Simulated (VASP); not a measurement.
# CdS and CdSe side by side

CdS and CdSe in one structure type (P6₃mc), both from an LDA calculation by VASP. They differ in one element alone, S and Se, which stand in one column of the periodic table. Each panel has its zero at its own valence-band top.

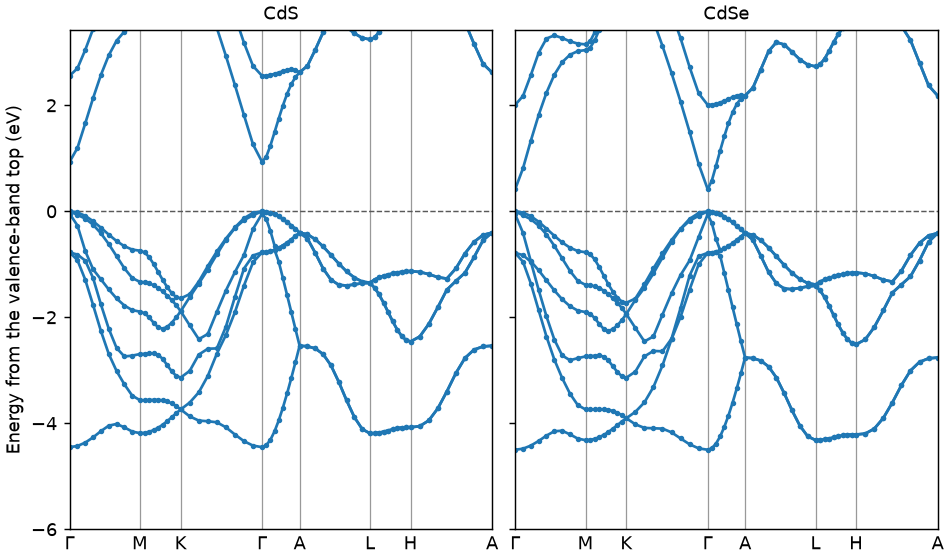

| compound | a (Å) | gap on the path (eV) | kind | valence top | conduction bottom |
| --- | --- | --- | --- | --- | --- |
| CdS | 4.15 | 0.93 | direct | Γ | Γ |
| CdSe | 4.30 | 0.42 | direct | Γ | Γ |

From CdS to CdSe the gap falls, from 0.93 to 0.42 eV. Both gaps are direct on this path. Spin–orbit coupling is left out, which matters most for the heaviest of them.

Run times and hardware (VASP, SCF and bands, LDA, 4 atoms, k-mesh 6×6×4, cutoff 350 eV), on shared hosts:

| formula | hardware | wall time |
| --- | --- | --- |
| CdS | 4 MPI ranks of AMD EPYC 7R43 (Zen 3) | 35 s |
| CdSe | 8 MPI ranks of Intel Xeon Platinum 8259CL at 2.50GHz (Skylake/Cascade Lake) | 16 s |
